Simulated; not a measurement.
Run report: RbVF3, single-point calculation

RbVF3 (Pm-3m, 5 atoms in the cell), computed with DFT, r2SCAN, plane waves, PAW, spin-polarised.

The structure derives from an entry of the Crystallography Open Database. Figures and captions count atoms from 1; the log counts them from 0 in places.

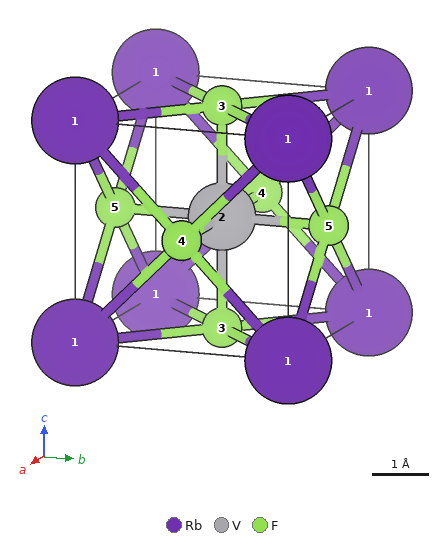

Figure 1. The input geometry (ball-and-stick view of the cell of the calculation, seen slightly off an axis; atoms are numbered from 1 in the order of the input).

**Input**
```yaml
crystal:
  lattice:
    - [4.0926507577, 0.0, 0.0]
    - [0.0, 4.0926507577, 0.0]
    - [0.0, 0.0, 4.0926507577]
  atoms:
    - { symbol: Rb, position: [0.0, 0.0, 0.0] }
    - { symbol: V, position: [0.5, 0.5, 0.5], spin: 2.5 }
    - { symbol: F, position: [0.5, 0.5, 0.0] }
    - { symbol: F, position: [0.0, 0.5, 0.5] }
    - { symbol: F, position: [0.5, 0.0, 0.5] }
basis:
  ecutwfc: 500
  ecutrho_ratio: 9
kpoints:
  mp_grid: { grid: [8, 8, 8] }
hamiltonian:
  xc: r2scan
scf:
  occupations: { method: gaussian, width: 0.02 }
  algorithm: direct_min
output:
  forces: true
  eigenvalues: true
  stress: true
magnetization:
  spin_polarized: true
```

Machine: 1 thread of Arm Neoverse V2, 24 GiB of memory available, shared host.

Command:
```bash
dft run input.yaml --threads 1 --pin off --max-ram 2560MiB --backend cpu --events-out ev --progress --plain --runs-dir out
```

**What the program printed**
```
Engine: dft, aarch64-unknown-linux-gnu
Pseudopotentials: kind: paw
Pseudopotential: Rb, paw, valence charge 9, recommended cutoff 500 eV (meta_gga), Rb.paw
Pseudopotential: V, paw, valence charge 13, recommended cutoff 500 eV (meta_gga), V.paw
Pseudopotential: F, paw, valence charge 7, recommended cutoff 500 eV (meta_gga), F.paw
Functional definition: r2SCAN
  parameter k0 = 0.174
  parameter k1 = 0.065
  parameter a1 = 4.9479
  exchange = r2scan_x(k0 = k0, k1 = k1, a1 = a1)
  correlation = r2scan_c
Crystal: 5 atoms, lattice volume = 68.551 Å³
Basis set: ecut = 500 eV, 1743 PW (Γ), exchange–correlation on 180×180×180 points (64 copies of the dense FFT grid, shifted against one another)
Bands: 28, of which v1, the nominal top of the filled ones, is band 22 counted from 1 (21 counted from 0)
Symmetry: 48 space group operations
Space group: Pm-3m (ITA 221), of the structure as read, at distance tolerance 4.1e-5 Å
Magnetic group: BNS 221.92 (UNI 1594), of the structure as read, at distance tolerance 4.1e-5 Å
k-points: 35 of 512
Non-local potential: Rb, projectors of the file, l = 0: 3, l = 1: 2, l = 2: 2
Non-local potential: V, projectors of the file, l = 0: 3, l = 1: 2, l = 2: 3, l = 3: 1
Non-local potential: F, projectors of the file, l = 0: 2, l = 1: 2, l = 2: 1
PAW form: soft (Blöchl's): semilocal exchange-correlation on the pseudo side does not see the compensation charge
PAW frozen core: Rb, regenerated for the run's functional (the file was generated under x = pbe(κ = 0.804, μ = 0.2195149727645171), c = pbe(β = 0.06672455060314922))
PAW frozen core: V, regenerated for the run's functional (the file was generated under x = pbe(κ = 0.804, μ = 0.2195149727645171), c = pbe(β = 0.06672455060314922))
PAW frozen core: F, regenerated for the run's functional (the file was generated under x = pbe(κ = 0.804, μ = 0.2195149727645171), c = pbe(β = 0.06672455060314922))
PAW one-centre angular grid: Rb, 302 points (default); XC on 160 Gauss nodes
PAW one-centre angular grid: V, 590 points (default); XC on 160 Gauss nodes
PAW one-centre angular grid: F, 302 points (default); XC on 160 Gauss nodes
Initial density: superposition of atomic densities (chi_scale 0.1, normalization cell, long waves kept (reshape's long-wave potential 0.00 eV rms))
Starting moments: Σ|m| = 2.5 μB on 1 of 5 sites
Initial wavefunctions: pseudopotential atomic-orbital guess
Functional: x = r2scan, c = r2scan; τ floored in thin density (d = 2e-4 eV/Å³)
iter 1 solved again at ethr=4.85e-2 eV; its pass at ethr=1.00e-1 eV (dr2=2.09e1 eV) is discarded
SCF iter   1: F=—  HF=-8634.039505 eV  |F-HF|=—  |Δ(HF+E_count)|=         —  Δρ=1.20e-1 (↑1.20e-1 ↓7.85e-2)  dr2=2.15e1  dr2_τ=1.42e-1  dr2_m=8.61e-1  M=3.000 μB ∫|m|=3.089 μB  β_m=1.00  ethr=4.85e-2  ⟨swp⟩=2.3  Hψ=9875  notcnv=0
Mixer restart at iter 1: flushing history
preconditioner: auto → Kerker (q_TF=auto, 2.524 Å⁻¹)  [metal: Δε(μ)=0.009 eV  Ē_g=13.422 eV  σ=0.020 eV  W_gap=0.24  n_scr=18 (ndim 8)  ℏωp=25.8 eV  f_vac=0.000  D(μ)=1.39/eV (n_scr^D=6)]
spin=Collinear: Kerker preconditioning applied to the charge; magnetization (m = ρ↑ − ρ↓) channel mixes plain (no charge-response kernel on spin).
SCF iter   2: F=—  HF=-8631.455628 eV  |F-HF|=—  |Δ(HF+E_count)|=    2.58e0  Δρ=4.86e-2 (↑4.52e-2 ↓4.86e-2)  dr2=6.50e0  dr2_τ=7.04e-2  dr2_m=2.71e-2  M=3.000 μB ∫|m|=3.044 μB  β_m=1.00  ethr=4.85e-2  ⟨swp⟩=2.2  Hψ=3936  notcnv=0  defer=2  κ⁻¹=1.0e0(r=1)
preconditioner: auto → Resta (q_TF=auto, 2.524 Å⁻¹)  ε∞=4.1  [insulator: Δε(μ)=1.053 eV  Ē_g=14.634 eV  σ=0.020 eV  W_gap=1.00  n_scr=18 (ndim 8)  ℏωp=25.8 eV  f_vac=0.000  D(μ)=0.00/eV (n_scr^D=0)  ε∞_Penn≈4.1]
spin=Collinear: Resta preconditioning applied to the charge; magnetization (m = ρ↑ − ρ↓) channel mixes plain (no charge-response kernel on spin).
SCF iter   3: F=—  HF=-8630.993490 eV  |F-HF|=—  |Δ(HF+E_count)|=   4.62e-1  Δρ=2.18e-2 (↑1.83e-2 ↓2.18e-2)  dr2=9.28e-1  dr2_τ=1.81e-2  dr2_m=1.27e-2  M=3.000 μB ∫|m|=3.029 μB  β_m=1.00  ethr=1.51e-2  ⟨swp⟩=3.7  Hψ=5065  notcnv=0  defer=6  κ⁻¹=6.2e-2(r=2)
SCF iter   4: F=—  HF=-8631.005874 eV  |F-HF|=—  |Δ(HF+E_count)|=   1.24e-2  Δρ=1.24e-2 (↑1.20e-2 ↓1.24e-2)  dr2=3.67e-1  dr2_τ=4.36e-3  dr2_m=8.48e-5  M=3.000 μB ∫|m|=3.032 μB  β_m=1.00  ethr=2.16e-3  ⟨swp⟩=3.2  Hψ=4213  notcnv=0  defer=5  κ⁻¹=1.4e-2(r=3)
SCF iter   5: F=—  HF=-8630.980881 eV  |F-HF|=—  |Δ(HF+E_count)|=   2.50e-2  Δρ=4.97e-3 (↑4.97e-3 ↓4.87e-3)  dr2=4.00e-2  dr2_τ=8.82e-4  dr2_m=1.24e-4  M=3.000 μB ∫|m|=3.034 μB  β_m=1.00  ethr=8.54e-4  ⟨swp⟩=4.6  Hψ=5129  notcnv=0  defer=7  κ⁻¹=1.2e-3(r=4)
SCF iter   6: F=—  HF=-8630.993411 eV  |F-HF|=—  |Δ(HF+E_count)|=         —  Δρ=2.98e-3 (↑2.61e-3 ↓2.98e-3)  dr2=1.15e-2  dr2_τ=4.09e-4  dr2_m=9.29e-5  M=3.000 μB ∫|m|=3.035 μB  β_m=1.00  ethr=9.31e-5  ⟨swp⟩=3.5  Hψ=4879  notcnv=0  defer=22
Mixer restart at iter 6: flushing history
SCF iter   7: F=—  HF=-8630.996556 eV  |F-HF|=—  |Δ(HF+E_count)|=   3.15e-3  Δρ=2.11e-3 (↑2.02e-3 ↓2.11e-3)  dr2=6.72e-3  dr2_τ=1.78e-4  dr2_m=4.61e-6  M=3.000 μB ∫|m|=3.035 μB  ethr=2.67e-5  ⟨swp⟩=2.7  Hψ=3984  notcnv=0  defer=12
Mixer restart at iter 7: flushing history
iter 8 solved again at ethr=1.43e-6 eV; its pass at ethr=1.56e-5 eV (dr2=6.17e-4 eV) is discarded
SCF iter   8: F=—  HF=-8631.000753 eV  |F-HF|=—  |Δ(HF+E_count)|=   4.20e-3  Δρ=8.17e-4 (↑8.17e-4 ↓3.25e-4)  dr2=6.17e-4  dr2_τ=2.28e-5  dr2_m=6.18e-5  M=3.000 μB ∫|m|=3.035 μB  ethr=1.43e-6  ⟨swp⟩=2.2  Hψ=9097  notcnv=0  defer=5
SCF iter   9: F=—  HF=-8631.000512 eV  |F-HF|=—  |Δ(HF+E_count)|=   2.42e-4  Δρ=1.92e-4 (↑1.92e-4 ↓1.82e-4)  dr2=5.03e-5  dr2_τ=9.83e-7  dr2_m=1.81e-7  M=3.000 μB ∫|m|=3.035 μB  ethr=1.43e-6  ⟨swp⟩=3.6  Hψ=4620  notcnv=0  defer=6
SCF iter  10: F=—  HF=-8631.000497 eV  |F-HF|=—  |Δ(HF+E_count)|=   1.46e-5  Δρ=3.08e-5 (↑3.08e-5 ↓1.55e-5)  dr2=8.74e-7  dr2_τ=3.25e-8  dr2_m=9.49e-8  M=3.000 μB ∫|m|=3.035 μB  ethr=1.17e-7  ⟨swp⟩=2.8  Hψ=3679  notcnv=0  defer=4
Mixer restart at iter 10: flushing history
SCF iter  11: F=—  HF=-8631.000497 eV  |F-HF|=—  |Δ(HF+E_count)|=   1.01e-7  Δρ=6.27e-6 (↑6.27e-6 ↓5.66e-6)  dr2=5.52e-8  dr2_τ=1.91e-9  dr2_m=3.77e-10  M=3.000 μB ∫|m|=3.035 μB  β_m=1.00  ethr=2.03e-9  ⟨swp⟩=4.3  Hψ=4794  notcnv=0  defer=2
SCF iter  12: F=-8631.000497 eV  HF=-8631.000497 eV  |F-HF|=1.49e-8  |Δ(HF+E_count)|=   1.38e-8  Δρ=3.04e-6 (↑2.95e-6 ↓3.04e-6)  dr2=1.71e-8  dr2_τ=3.98e-10  dr2_m=9.09e-11  M=3.000 μB ∫|m|=3.035 μB  ethr=1.28e-10  ⟨swp⟩=3.2  Hψ=3905  notcnv=0  defer=1
SCF 1 converged in 12 iterations: F = -8631.000497 eV  dr2 = 1.71e-8
  Residual-converged pass: ⟨swp⟩=3.0  Hψ=4108  notcnv=0  max |occ|·‖R‖ = 6.4e-6 eV (tolerance 6.7e-6 eV)  dr2=1.61e-8  dr2_τ=3.76e-10  dr2_m=1.30e-10  dr2_onsite=2.77e-9  max |Δocc| = 0.0e0
  greatest PAW one-centre occupation: 1.006 electrons in one spin orbital (limit 2), on the V atom at site 1 (counted from 0), in its partial waves of l = 1
```

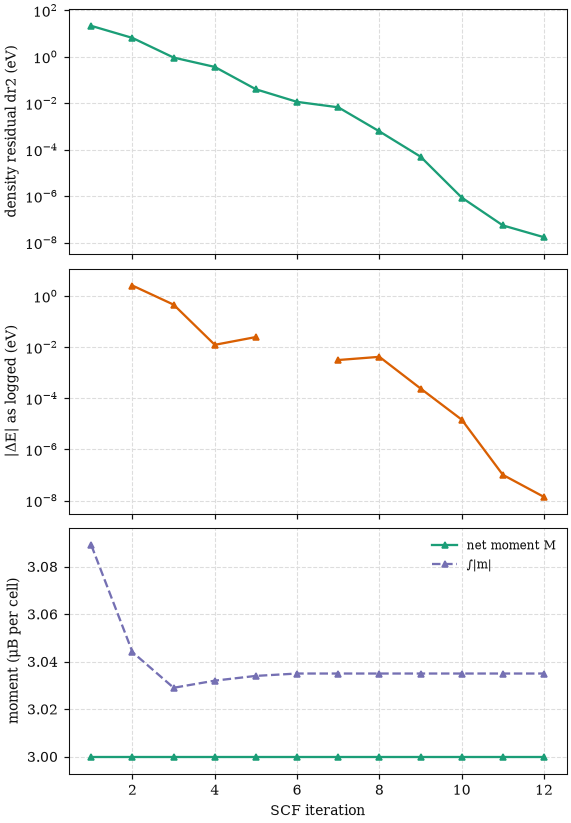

Figure 2. Convergence of the self-consistent field: density residual dr2, size of the energy change and magnetic moment against the SCF iteration. The residual falls at every step. The net moment stays at 3.0 μB per cell.

```
SCF converged after 12 iterations
Magnetization: 3.0000 μB (23.0000 up, 20.0000 down)
Absolute magnetization: 3.0340 μB (∫|ρ↑−ρ↓|, with the PAW one-centre terms)
Spin contamination: 0.0032 ħ² per cell (⟨S²⟩ above its minimum at these occupations)
Per-site moments (μB) at R_I (Å): [(0.002750985898950148, 1.193750705316647), (2.232659781433725, 0.8441092187756252), (0.03498000971241824, 0.8441092187756252), (0.03498000971241758, 0.8441092187756252), (0.034980009712417534, 0.8441092187756252)]
Free energy (F): -8631.000497 eV
Harris-Foulkes:  -8631.000497 eV  (|F-HF|=1.49e-8)
Internal energy: -8631.000497 eV  (E = F + TS)
E sigma→0 (E₀):  -8631.000497 eV
Fermi energy:    10.896179 eV
--- Per-component energies (eV) ---
  E_band       = -369.862361
  E_kinetic    = 1158.563052
  E_local      = -3593.381151  (includes V_loc(G=0)·N_el)
  E_nonlocal   = 355.315828
  E_hartree    = 1404.397137
  E_xc         = -490.328689
  E_vxc        = -684.596535  (∫ρ·V_xc dr)
  E_paw        = -4372.559765  (= ΣΔE_a)
  E_vpaw       = -460.255587  (= ΣTr[D̂ρ^β])
  E_aug_tail   = -0.000021  (compensation charges beyond the density's cutoff)
  E_vtau       = 45.690900  (kinetic-family band-sum trace: ∫τ·v_τ [+ j·A + Jᵃ·Aᵃ] dr)
  E_ewald      = -3092.500005
  E_core_change = -0.506883  (= ΣΔE_core)
  E_smearing   = -0.000000  (= −TS)
  E_closure    = -0.000000  (closes the sum)
  Σ components = -8631.000497   (vs F -8631.000497, Δ=0.00e0)
--- Forces (eV/Å), atoms counted from 1 ---
  atom   1  Rb    -0.00000000    -0.00000000    -0.00000000
  atom   2  V      0.00000000    -0.00000000     0.00000000
  atom   3  F      0.00000000    -0.00000000     0.00000000
  atom   4  F      0.00000000    -0.00000000    -0.00000000
  atom   5  F      0.00000000    -0.00000000    -0.00000000
  max |Σ_I F_I| component: 1.06e-28 eV/Å
--- Stress (GPa, compression-positive) ---
        5.603734      -0.000000       0.000000
        0.000000       5.603734       0.000000
        0.000000       0.000000       5.603734
  P = ⅓ Tr σ = 5.6037 GPa (56.037 kbar)
--- Band table (eV; the first three rows and the last of 70) ---
  k-point 0 ↑: bands = ["-57.4031", "-30.3293", "-30.3293", "-30.3293", "-19.1429", "-17.3073", "-17.0944", "-17.0944", "-2.6549", "-2.6549", "-2.6549", "1.8636", "1.8636", "1.8636", "2.8909", "2.8909", "2.8909", "3.3011", "3.3011", "3.3011", "8.6454", "8.6454", "8.6454", "11.9270", "11.9270", "12.0346", "14.2666", "14.2666"]
  k-point 1 ↑: bands = ["-57.4030", "-30.3351", "-30.3291", "-30.3291", "-19.1236", "-17.3087", "-17.0935", "-17.0850", "-2.6516", "-2.6360", "-2.6360", "1.7571", "1.8584", "1.8584", "2.8423", "2.8423", "2.8584", "3.1265", "3.2578", "3.2578", "8.6541", "8.7559", "8.7559", "11.9396", "12.0878", "12.3523", "14.3972", "14.5020"]
  k-point 2 ↑: bands = ["-57.4029", "-30.3492", "-30.3289", "-30.3289", "-19.0754", "-17.3315", "-17.0914", "-17.0437", "-2.6427", "-2.5891", "-2.5891", "1.4962", "1.8395", "1.8395", "2.7352", "2.7352", "2.7529", "2.7815", "3.1564", "3.1564", "8.6753", "9.0187", "9.0187", "11.9661", "12.4154", "13.1751", "14.7316", "15.1568"]
  k-point 34 ↓: bands = ["-54.2651", "-27.1831", "-27.1831", "-27.1831", "-18.9100", "-16.8887", "-16.8887", "-16.8887", "-3.0631", "-3.0631", "-3.0631", "0.5691", "1.5602", "1.5602", "2.4371", "2.4371", "2.4371", "3.5937", "3.5937", "3.5937", "14.1207", "14.1207", "14.1207", "15.1088", "15.1088", "15.1088", "15.3005", "15.3005"]
```

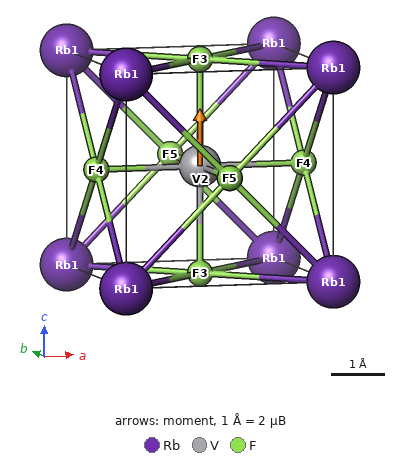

Figure 3. Magnetic moments of the sites as orange arrows (ball-and-stick view of the cell of the calculation, seen slightly off an axis; atoms are numbered from 1 in the order of the input); small moments hardly show. The run is collinear, so the axis drawn is arbitrary. Site moments: V2 (2.23 μB). They are counted near the atoms and needn't add up to the moment of the cell.

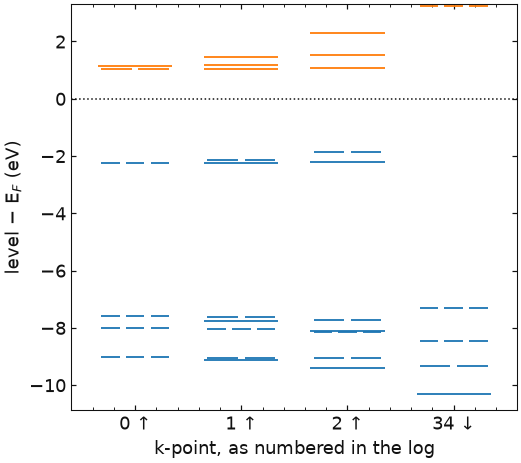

Figure 4. Kohn–Sham levels near the Fermi level (dotted) at the few k-points that the log prints; levels within 0.02 eV of each other stand side by side. Among these points the highest filled and lowest empty levels are 2.91 eV apart; the gap on the full mesh, 2.06 eV, has an edge at a point that isn't printed.

**Key numbers**

```tsv
quantity	value
outcome	converged
space group (tolerance 0.01 Å)	Pm-3m (221)
electrons treated	43
free energy	−8631.0005 eV
Fermi energy	10.896 eV
gap on the k-point mesh	2.06 eV
net moment of the cell	3.00 μB
integrated absolute moment	3.03 μB
pressure	5.60 GPa
largest force (length of the vector)	under 0.001 eV/Å
wall time	85 s
peak memory	0.9 GiB
```

Settings chosen away from the usual ones: scf.algorithm set to direct_min; basis.ecutrho_ratio set to 9. Semilocal DFT without U tends to delocalise the d electrons of such compounds and to underestimate the gap. The cell is under a pressure of 5.6 GPa at this level, so it is not at its equilibrium volume.
